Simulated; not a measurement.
# Li₂CoP₂O₇: contact shifts fall as the crystal warms

Li₂CoP₂O₇ in the triclinic space group P1̄. Each Co ion has spin 3/2; the little of its spin density that sits at the other nuclei shifts their NMR lines. That density was computed with r²SCAN, relaxed atoms and all moments parallel, and scaled down to the polarisation that a field gives above the ordering temperature, as S(S + 1)/(T − θ), with θ set to zero, which leaves the size of the shifts rough.

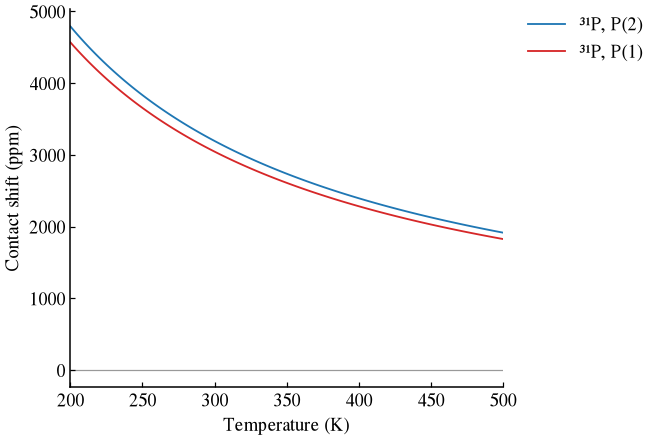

Of the nuclei drawn, P(2) shifts most, from 4360 ppm at 220 K to 2000 ppm at 480 K. Nearest Co atoms: one at 3.21 Å from P(2); three at 3.18 Å from P(1). That doubling the temperature halves each shift follows from θ = 0 (Curie's law). Li and O are not drawn. A line that moves so with temperature is how one tells a paramagnetic shift from an ordinary chemical shift, which hardly moves. Orbital shifts and those from an anisotropic g aren't included. The moment is taken as spin alone, though Co in this state can carry an orbital part. Whether Li₂CoP₂O₇ takes this structure at room conditions isn't tested here.

Run time: 3.1 min on 4 threads of Arm Neoverse V1, shared host (SCF and fields at the nuclei, r2SCAN, spin-polarised, Li2CoP2O7, 24 atoms, k-mesh 5×4×3, cutoff 500 eV).
